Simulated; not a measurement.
# CaTcO₃: crystal structure

CaTcO₃ in the orthorhombic space group Pnma; a = 5.560 Å, b = 7.655 Å and c = 5.345 Å. Cell and atoms were relaxed with r²SCAN.

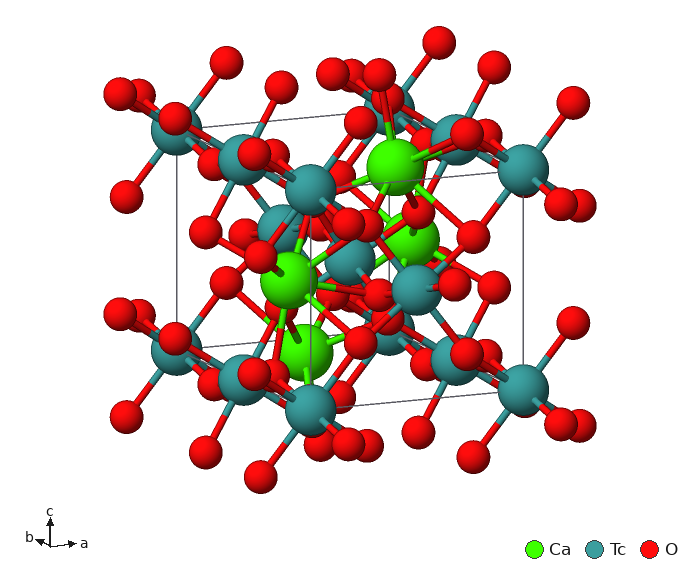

Thin lines mark the conventional cell. Atoms beyond the cell are drawn where they complete the neighbours of those inside.

Each Ca has eight O neighbours, 2.31–2.68 Å away. Each Tc has six O neighbours, 1.98–2.00 Å away, at the corners of an octahedron. The TcO₆ octahedra share corners with one another. Taken together, the bonds run through the whole crystal in three dimensions.

With 4 formula units in a cell of 227.5 Å³ the density is 5.43 g/cm³.

Measured cost: 6.4 min on 4 threads of Arm Neoverse V2, shared host (cell relaxation, r2SCAN, CaTcO3, 20 atoms, k-mesh 6×4×6, cutoff 500 eV).
